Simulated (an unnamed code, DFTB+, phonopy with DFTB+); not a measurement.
**TlSe (Pm-3m): cheap methods against DFT phonons**

Wanted: phonons of TlSe (Pm-3m) from tight binding beside DFT, with their cost.

Program: the unnamed code. Level of theory: DFT LDA, scalar-relativistic, plane waves, PAW (first level). Results are calculated unless marked as measured.

### 1. The starting structure

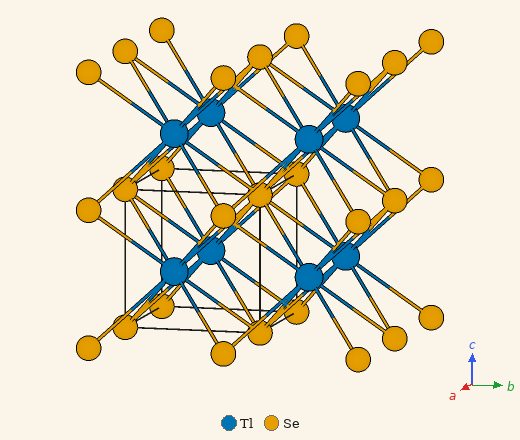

Start, viewed slightly off an axis; thallium blue, selenium orange. 2×2×2 cells are drawn. Some periodic images of atoms are drawn too.

### 2. A first look

A cheap run with smearing and empty bands tells whether the crystal has a gap, which sets the smearing width and the k meshes later on.

Input file input.yaml:

```yaml
crystal:
  lattice:
    - [3.752654, 0.0, 0.0]
    - [0.0, 3.752654, 0.0]
    - [0.0, 0.0, 3.752654]
  atoms:
    - { symbol: Tl, position: [0.5, 0.5, 0.5] }
    - { symbol: Se, position: [0.0, 0.0, 0.0] }
kpoints:
  mp_grid: { grid: [6, 6, 6] }
hamiltonian:
  xc: lda
scf:
  occupations: { method: gaussian, width: 0.1 }
output:
  forces: true
  stress: true
  eigenvalues: true
```

Launch:

```bash
$ dft run input.yaml --threads 2 --pin off --max-ram 5120MiB --backend cpu --events-out ev --progress --plain --runs-dir out
```

Numbers of over 12 decimals in the logs are rounded to 6 here.

The program printed:

```text
Engine: dft, x86_64-unknown-linux-gnu
Pseudopotentials: kind: paw
Pseudopotential: Tl, paw, valence charge 13, recommended cutoff 420 eV (normal), Tl.paw
Pseudopotential: Se, paw, valence charge 16, recommended cutoff 420 eV (normal), Se.paw
Functional definition: SPW92
  exchange = slater_x
  correlation = pw_c
Crystal: 2 atoms, lattice volume = 52.846 Å³
Basis set: ecut = 420 eV, 1021 PW (Γ)
Bands: 19, of which v1, the nominal top of the filled ones, is band 15 counted from 1 (14 counted from 0)
Symmetry: 48 space group operations
Space group: Pm-3m (ITA 221), of the structure as read, at distance tolerance 3.8e-5 Å
k-points: 20 of 216
Non-local potential: Tl, projectors of the file, l = 0: 2, l = 1: 2, l = 2: 2, l = 3: 1
Non-local potential: Se, projectors of the file, l = 0: 2, l = 1: 2, l = 2: 3, l = 3: 1
PAW form: soft (Blöchl's): semilocal exchange-correlation on the pseudo side does not see the compensation charge
[...]
E_ewald      = -2953.593915
  E_core_change = 2.075801  (= ΣΔE_core)
  E_smearing   = -0.012775  (= −TS)
  E_closure    = -0.000000  (closes the sum)
  Σ components = -16529.940581   (vs F -16529.940581, Δ=0.00e0)
--- Forces (eV/Å), atoms counted from 1 ---
  atom   1  Tl     0.00000000    -0.00000000    -0.00000000
  atom   2  Se     0.00000000    -0.00000000     0.00000000
  max |Σ_I F_I| component: 5.31e-29 eV/Å
--- Stress (GPa, compression-positive) ---
       -4.646562      -0.000000       0.000000
       -0.000000      -4.646562      -0.000000
        0.000000      -0.000000      -4.646562
  P = ⅓ Tr σ = -4.6466 GPa (-46.466 kbar)
--- Band table (eV; the first three rows and the last of 20) ---
  k-point 0: bands = [... 11 lower, 3.7423, 7.3905, 7.3905, 7.3905, 14.6641, 14.6641, 16.5938, 16.5938]
  k-point 1: bands = [... 11 lower, 3.1815, 7.6057, 7.6113, 7.6113, 14.1492, 14.8157, 15.8530, 15.8530]
  k-point 2: bands = [... 11 lower, 2.1464, 8.1270, 8.1270, 8.3477, 11.8417, 14.4839, 14.4839, 15.2083]
  k-point 19: bands = [... 11 lower, 5.4386, 6.5694, 6.5694, 6.5694, 9.4535, 9.4535, 9.4535, 23.2744]
[key lines of the parts left out:]
SCF converged after 7 iterations
Free energy (F): -16529.940581 eV
Fermi energy:    8.436302 eV
```

Elapsed: 0.29 s, on 2 threads of AMD EPYC 9R45, shared host; peak memory 0.33 GiB; 0.48 s of CPU time.

Worked out from the results:

* pressure: -4.647 GPa
* volume per atom: 26.42 Å³
* gap on the k-mesh: 0 eV

No gap opens on this mesh, so smearing is kept; the start stands at -4.6 GPa.

### 3. Relaxing the cell and atoms

Harmonic phonons need atoms free of forces, and the cell at zero pressure is wanted, so the reference level first brings cell and atoms to rest.

input.yaml, the sections that differ from step 2:

```yaml
kpoints:
  mp_grid: { grid: [10, 10, 10] }
relax:
  adjacent_minimum: "off"
  f_tol: 0.005
  max_steps: 80
  cell: { stress_tol: 0.05 }
# crystal, hamiltonian, scf, output: as in step 2
```

The program printed:

```text
[...]
Crystal: 2 atoms, lattice volume = 52.846 Å³
Basis set: ecut = 420 eV, 1021 PW (Γ)
Bands: 19, of which v1, the nominal top of the filled ones, is band 15 counted from 1 (14 counted from 0)
Symmetry: 48 space group operations
[...]
k-points: 56 of 1000
[...]
SCF iter   1: F=—  HF=-16529.935285 eV  |F-HF|=—  |Δ(HF+E_count)|=         —  Δρ=4.36e-3  dr2=7.07e-3  ethr=1.77e-3  ⟨swp⟩=5.7  Hψ=5125  notcnv=0
[...]
SCF iter   7: F=-16529.931135 eV  HF=-16529.931135 eV  |F-HF|=7.71e-10  |Δ(HF+E_count)|=  2.84e-10  Δρ=3.52e-6  dr2=5.65e-9  ethr=3.45e-10  ⟨swp⟩=3.7  Hψ=3139  notcnv=0
SCF 1 converged in 7 iterations: F = -16529.931135 eV  dr2 = 5.65e-9
[...]
relax step   1: F+E_penalty+E_count = -16529.93113477 eV  Δ(F+E_penalty+E_count) = +0.000e0 eV  max|allowed force component| = 3.188e-29 eV/Å  Δτ_max = 0.0000 Å  P = -4.691 GPa  Ω = 52.846 Å³  (7 SCF iters, dr2 threshold 1.00e-7 eV, accepted)
[...]
relax step   2: F+E_penalty+E_count = -16530.02518032 eV  Δ(F+E_penalty+E_count) = -9.405e-2 eV  max|allowed force component| = 4.201e-29 eV/Å  Δτ_max = 0.0000 Å  P = -0.040 GPa  Ω = 47.278 Å³  energy of the carried Pulay correction = +1.251e-3 eV  (6 SCF iters, dr2 threshold 2.00e-7 eV, accepted)
[...]
relax step   4: F+E_penalty+E_count = -16530.02407786 eV  Δ(F+E_penalty+E_count) = -1.978e-5 eV  max|allowed force component| = 3.287e-30 eV/Å  Δτ_max = 0.0000 Å  P = +0.015 GPa  Ω = 47.224 Å³  energy of the carried Pulay correction = +1.361e-5 eV  (3 SCF iters, dr2 threshold 6.48e-9 eV, accepted)
[...]
relax step   5: F+E_penalty+E_count = -16530.02406115 eV  Δ(F+E_penalty+E_count) = +1.671e-5 eV  max|allowed force component| = 8.375e-30 eV/Å  Δτ_max = 0.0000 Å  P = +0.015 GPa  Ω = 47.224 Å³  stress off target by 1.47e-2 GPa  SCF on the basis re-selected at this cell (its energy is not comparable with the rows above)  (4 SCF iters)
[...]
SCF converged after 4 iterations
Free energy (F): -16530.024061 eV
[...]
Internal energy: -16530.016462 eV  (E = F + TS)
E sigma→0 (E₀):  -16530.020262 eV
Entropy (-TS):   -0.007599 eV (-3.799 meV/atom)
Fermi energy:    10.172747 eV
[...]
--- Stress (GPa, compression-positive) ---
        0.014702      -0.000000       0.000000
       -0.000000       0.014702      -0.000000
        0.000000      -0.000000       0.014702
  P = ⅓ Tr σ = 0.0147 GPa (0.147 kbar)
--- Band table (eV; the first three rows and the last of 56) ---
  k-point 0: bands = [... 11 lower, 5.6659, 8.9229, 8.9229, 8.9229, 16.3663, 16.3663, 19.1805, 19.1805]
  k-point 1: bands = [... 11 lower, 5.3312, 9.0235, 9.0235, 9.0735, 16.4130, 16.5636, 18.7571, 18.7988]
  k-point 2: bands = [... 11 lower, 4.5536, 9.3047, 9.3047, 9.4540, 15.9819, 16.5467, 17.8744, 17.8744]
  k-point 55: bands = [... 11 lower, 7.3886, 8.0895, 8.0895, 8.0895, 10.8563, 10.8563, 10.8563, 26.3081]
--- Relaxed structure (3 steps of the walk, 3 accepted, 2 SCFs on fresh bases) ---
  F+E_penalty+E_count = -16530.02406115 eV   max|allowed force component| = 8.375e-30 eV/Å   (the final SCF, on the basis selected at the relaxed cell)
  cell:  # Å, volume = 47.2239 Å³
    - [3.614548, 0, 0]
    - [0, 3.614548, 0.0]
    - [0, 0.0, 3.614548]
  atoms:
    - { symbol: Tl, position: [0.5, 0.5, 0.5] }
    - { symbol: Se, position: [0, 0, 0] }
```

The job ended after 2.4 s (2 threads; peak memory 0.43 GiB; 4.4 s of CPU time).

Relaxation path:

```
step  energy less that of the first step (eV)  largest force component (eV/Å)  pressure (GPa)  volume (Å³)
   1                                   0.0000                          0.0000           -4.69        52.85
   2                                  -0.0940                          0.0000           -0.04        47.28
  3*                                  -0.0929                          0.0000           -0.05        47.28
   4                                  -0.0929                          0.0000            0.01        47.22
  5*                                  -0.0929                          0.0000            0.01        47.22
```

Relaxation steps marked * repeat the geometry before them on a plane-wave basis chosen anew for their cell, so energy and pressure can jump there.

Forces are held to the 48 operations that the run works with; a distortion that breaks them can't arise in this run.

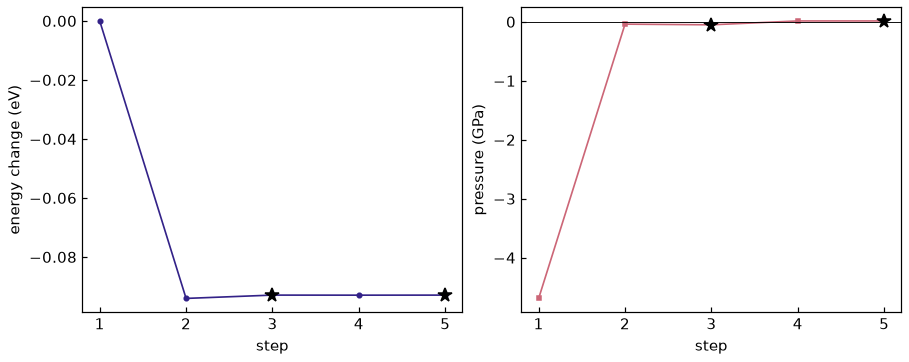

Energy and pressure along the relaxation. Stars mark steps on a basis chosen anew.

```
conventional cell, symmetrised  before  after   change
                         a (Å)   3.753  3.615   -3.7 %
                         b (Å)   3.753  3.615   -3.7 %
                         c (Å)   3.753  3.615   -3.7 %
              volume (Å³/atom)   26.42  23.61  -10.6 %
```

The relaxed structure:

```xyz
2
Lattice="3.6145 0.0000 0.0000 0.0000 3.6145 0.0000 0.0000 0.0000 3.6145" Properties=species:S:1:pos:R:3 pbc="T T T"
Tl    1.8073    1.8073    1.8073
Se    0.0000    0.0000    0.0000
```

Worked out from the results:

```yaml
pressure: 0.01470 GPa
volume_per_atom: 23.61 Å³
```

### 4. Relaxation

The search is taken up again from its last cell.

input.yaml, as its differences from that of step 3:

```diff
@@ -2,5 +2,5 @@
   lattice:
-    - [3.752654, 0.0, 0.0]
-    - [0.0, 3.752654, 0.0]
-    - [0.0, 0.0, 3.752654]
+    - [3.614548224, 0.0, 0.0]
+    - [0.0, 3.614548224, 0.0]
+    - [0.0, 0.0, 3.614548224]
   atoms:
```

The program printed:

```text
[...]
Crystal: 2 atoms, lattice volume = 47.224 Å³
Basis set: ecut = 420 eV, 925 PW (Γ)
Bands: 19, of which v1, the nominal top of the filled ones, is band 15 counted from 1 (14 counted from 0)
Symmetry: 48 space group operations
[...]
k-points: 56 of 1000
[...]
SCF iter   1: F=—  HF=-16530.028078 eV  |F-HF|=—  |Δ(HF+E_count)|=         —  Δρ=4.69e-3  dr2=6.80e-3  ethr=1.77e-3  ⟨swp⟩=5.9  Hψ=5180  notcnv=0
[...]
SCF iter   7: F=-16530.024061 eV  HF=-16530.024061 eV  |F-HF|=1.10e-9  |Δ(HF+E_count)|=   1.15e-7  Δρ=4.81e-6  dr2=8.93e-9  ethr=3.45e-10  ⟨swp⟩=4.7  Hψ=3778  notcnv=0
SCF 1 converged in 7 iterations: F = -16530.024061 eV  dr2 = 8.93e-9
[...]
relax step   1: F+E_penalty+E_count = -16530.02406115 eV  Δ(F+E_penalty+E_count) = +0.000e0 eV  max|allowed force component| = 1.686e-28 eV/Å  Δτ_max = 0.0000 Å  P = +0.015 GPa  Ω = 47.224 Å³  (7 SCF iters, dr2 threshold 1.00e-7 eV, accepted)
[...]
SCF 2 converged in 5 iterations: F = -16530.024061 eV  dr2 = 1.51e-12
relax step   2: F+E_penalty+E_count = -16530.02406115 eV  Δ(F+E_penalty+E_count) = +1.855e-10 eV  max|allowed force component| = 2.850e-28 eV/Å  Δτ_max = 0.0000 Å  P = +0.015 GPa  Ω = 47.224 Å³  stress off target by 1.47e-2 GPa  SCF on the basis re-selected at this cell (its energy is not comparable with the rows above)  (5 SCF iters)
[...]
SCF converged after 5 iterations
Free energy (F): -16530.024061 eV
[...]
Internal energy: -16530.016462 eV  (E = F + TS)
E sigma→0 (E₀):  -16530.020262 eV
Entropy (-TS):   -0.007599 eV (-3.799 meV/atom)
Fermi energy:    10.172747 eV
[...]
--- Stress (GPa, compression-positive) ---
        0.014700      -0.000000       0.000000
        0.000000       0.014700       0.000000
        0.000000       0.000000       0.014700
  P = ⅓ Tr σ = 0.0147 GPa (0.147 kbar)
--- Band table (eV; the first three rows and the last of 56) ---
  k-point 0: bands = [... 11 lower, 5.6659, 8.9229, 8.9229, 8.9229, 16.3663, 16.3663, 19.1805, 19.1805]
  k-point 1: bands = [... 11 lower, 5.3312, 9.0235, 9.0235, 9.0735, 16.4130, 16.5636, 18.7571, 18.7988]
  k-point 2: bands = [... 11 lower, 4.5536, 9.3047, 9.3047, 9.4540, 15.9819, 16.5467, 17.8744, 17.8744]
  k-point 55: bands = [... 11 lower, 7.3886, 8.0895, 8.0895, 8.0895, 10.8563, 10.8563, 10.8563, 26.3081]
--- Relaxed structure (1 steps of the walk, 1 accepted, 1 SCFs on fresh bases) ---
[...]
cell:  # Å, volume = 47.2239 Å³
    - [3.614548224, 0.0, 0.0]
    - [0.0, 3.614548224, 0.0]
    - [0.0, 0.0, 3.614548224]
  atoms:
    - { symbol: Tl, position: [0.500000, 0.500000, 0.500000] }
    - { symbol: Se, position: [0.0, 0.0, 0.0] }
```

Elapsed: 1.1 s, on 2 threads; peak memory 0.42 GiB.

Little changed from the start: no atom moved by 0.005 Å and no cell edge by 0.1 %.

### 5. Tight relaxation

Linear response wants forces and stress near zero, so the relaxation is tightened. Mesh or smearing change with it, which can move the cell a little.

input.yaml, the sections that differ from step 4:

```yaml
kpoints:
  mp_grid: { grid: [12, 12, 12] }
scf:
  occupations: { method: methfessel_paxton, width: 0.15 }
relax:
  adjacent_minimum: "off"
  f_tol: 0.001
  max_steps: 60
  cell: { stress_tol: 0.01 }
# crystal, hamiltonian, output: as in step 4
```

The program printed:

```text
[...]
Crystal: 2 atoms, lattice volume = 47.224 Å³
Basis set: ecut = 420 eV, 925 PW (Γ)
Bands: 19, of which v1, the nominal top of the filled ones, is band 15 counted from 1 (14 counted from 0)
Symmetry: 48 space group operations
[...]
k-points: 84 of 1728
[...]
SCF iter   1: F=—  HF=-16530.030084 eV  |F-HF|=—  |Δ(HF+E_count)|=         —  Δρ=4.84e-3  dr2=9.26e-3  ethr=1.77e-3  ⟨swp⟩=5.6  Hψ=7668  notcnv=0
[...]
SCF iter   6: F=-16530.025049 eV  HF=-16530.025049 eV  |F-HF|=8.33e-8  |Δ(HF+E_count)|=   8.12e-8  S|Δr|=    0.00e0  Δρ=1.12e-5  dr2=6.12e-8  ethr=3.45e-10  ⟨swp⟩=3.4  Hψ=6623  notcnv=0
SCF 1 converged in 6 iterations: F = -16530.025049 eV  dr2 = 6.12e-8
[...]
relax step   1: F+E_penalty+E_count = -16530.02504892 eV  Δ(F+E_penalty+E_count) = +0.000e0 eV  max|allowed force component| = 2.630e-28 eV/Å  Δτ_max = 0.0000 Å  P = -0.212 GPa  Ω = 47.224 Å³  (6 SCF iters, dr2 threshold 1.00e-7 eV, accepted)
[...]
relax step   2: F+E_penalty+E_count = -16530.02521427 eV  Δ(F+E_penalty+E_count) = -1.654e-4 eV  max|allowed force component| = 1.874e-30 eV/Å  Δτ_max = 0.0000 Å  P = +0.059 GPa  Ω = 46.999 Å³  energy of the carried Pulay correction = +5.680e-5 eV  (3 SCF iters, dr2 threshold 1.12e-7 eV, accepted)
[...]
relax step   4: F+E_penalty+E_count = -16530.02516140 eV  Δ(F+E_penalty+E_count) = +4.947e-5 eV  max|allowed force component| = 1.897e-29 eV/Å  Δτ_max = 0.0000 Å  P = -0.000 GPa  Ω = 47.047 Å³  stress off target by 2.39e-4 GPa  SCF on the basis re-selected at this cell (its energy is not comparable with the rows above)  (6 SCF iters)
[...]
SCF converged after 6 iterations
Stability not checked: this state was not tested for a lower state beside it, because cold or Methfessel-Paxton smearing, or corrected tetrahedra, fill the levels in a way that the test cannot read (fill_not_monotonic; see scf.lower_state_search)
Free energy (F): -16530.025161 eV
[...]
Internal energy: -16530.023906 eV  (E = F + TS)
E sigma→0 (E₀):  -16530.024848 eV
Entropy (-TS):   -0.001256 eV (-0.628 meV/atom)
Fermi energy:    10.270219 eV
[...]
--- Stress (GPa, compression-positive) ---
       -0.000239      -0.000000       0.000000
       -0.000000      -0.000239       0.000000
        0.000000       0.000000      -0.000239
  P = ⅓ Tr σ = -0.0002 GPa (-0.002 kbar)
--- Band table (eV; the first three rows and the last of 84) ---
  k-point 0: bands = [... 11 lower, 5.7287, 8.9930, 8.9930, 8.9930, 16.4296, 16.4296, 19.2678, 19.2678]
  k-point 1: bands = [... 11 lower, 5.4887, 9.0638, 9.0638, 9.1001, 16.4620, 16.5954, 18.9297, 18.9960]
  k-point 2: bands = [... 11 lower, 4.8929, 9.2665, 9.2665, 9.3781, 16.4250, 16.5565, 18.2957, 18.2957]
  k-point 83: bands = [... 11 lower, 7.4371, 8.1591, 8.1591, 8.1591, 10.8978, 10.8978, 10.8978, 26.4254]
--- Relaxed structure (3 steps of the walk, 3 accepted, 1 SCFs on fresh bases) ---
[...]
cell:  # Å, volume = 47.0473 Å³
    - [3.610035, 0, 0]
    - [0, 3.610035, 0.0]
    - [0, 0.0, 3.610035]
  atoms:
    - { symbol: Tl, position: [0.5, 0.5, 0.5] }
    - { symbol: Se, position: [0, 0, 0] }
```

Wall time 2.5 s (2 threads); peak memory 0.45 GiB.

Relaxation path:

```csv
step,energy less that of the first step (eV),largest force component (eV/Å),pressure (GPa),volume (Å³)
1,0.0000,0.0000,-0.21,47.22
2,-0.0002,0.0000,0.06,47.00
3,-0.0002,0.0000,0.00,47.05
4*,-0.0001,0.0000,0.00,47.05
```

Relaxation steps marked * repeat the geometry before them on a plane-wave basis chosen anew for their cell, so energy and pressure can jump there.

Forces are held to the 48 operations that the run works with; a distortion that breaks them can't arise in this run.

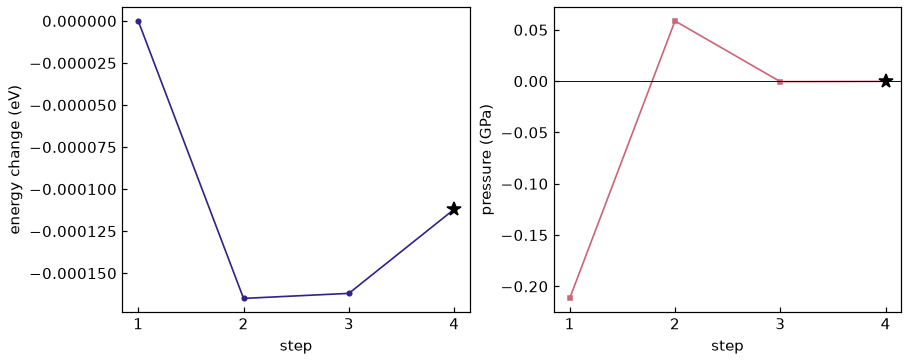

Energy and pressure along the relaxation. Stars mark steps on a basis chosen anew.

```
conventional cell, symmetrised  before  after  change
                         a (Å)   3.615  3.610  -0.1 %
                         b (Å)   3.615  3.610  -0.1 %
                         c (Å)   3.615  3.610  -0.1 %
              volume (Å³/atom)   23.61  23.52  -0.4 %
```

The relaxed structure:

```
Tl Se
1.0
     3.61004    0.00000    0.00000
     0.00000    3.61004    0.00000
     0.00000    0.00000    3.61004
Tl Se
1 1
Direct
  0.50000 0.50000 0.50000
  0.00000 0.00000 0.00000
```

Numbers from this step:

```yaml
pressure: -2.39e-4 GPa
volume_per_atom: 23.52 Å³
```

The pressure is down to 2.4e-4 GPa, small enough for phonons.

(Part 1 of 3 ends here.)

[Host names and launcher messages were left out of these logs when they were recorded.]

[Logs are printed without paths, hosts, clocks, repeated set-up lines and the standing remarks that a program may print on its own settings, such as how far it seeks lower states.]

[Hosts, paths, dates, database ids (printed as entryN), source tags and the programs' standing remarks are cut or masked in the printed files.]
